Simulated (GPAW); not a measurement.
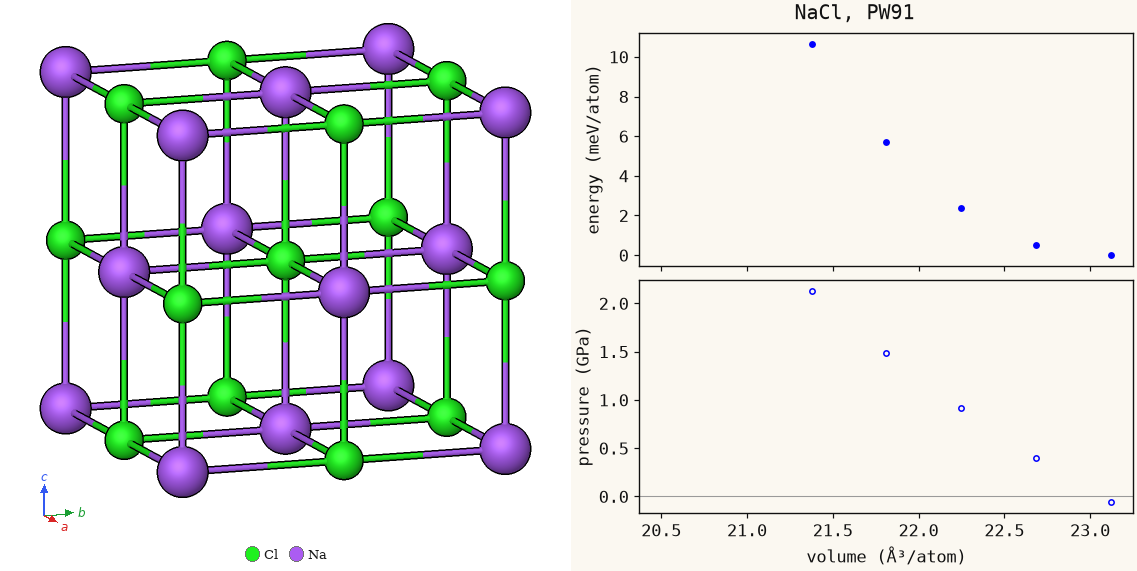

The picture above shows the energy and pressure against volume for NaCl, space group Fm-3m (No. 225). The conventional cell is drawn beside the plot.

Cell as given: a = 3.951 Å, b = 3.951 Å, c = 3.951 Å, α = 60.00°, β = 60.00°, γ = 60.00°; 2 atoms.

Method: PAW DFT in plane waves, on a grid or in atomic orbitals, no spin polarisation; energies at scaled volumes of the given cell, shape and fractions fixed, counted from the fit's minimum, third-order Birch-Murnaghan fit (GPAW 26.7.0). Level: PW91.

- k mesh: 7×7×7
- occupations: Fermi–Dirac
- smearing width: 0.05 eV
- potentials: PAW data sets made by gpaw setup for the functional
- wave cutoff: 800 eV
- program settings: basis pw

The points at volume 20.50 Å³/atom and 20.94 Å³/atom are left out of the plot. What values does the calculation give there?

```json
{"volume (Å³/atom)": "20.50", "energy (meV/atom)": "26.35", "pressure (GPa)": "3.64"}
{"volume (Å³/atom)": "20.94", "energy (meV/atom)": "17.48", "pressure (GPa)": "2.85"}
```

Keep in mind: the fit and the printed pressures don't fully agree, or the minimum lies near the end of the range.

A run of the PW91 equation of state behind this (2 atoms in its input) took 76 s of wall time on one thread of Arm Neoverse V2. The host was shared with other jobs, which can slow a run.
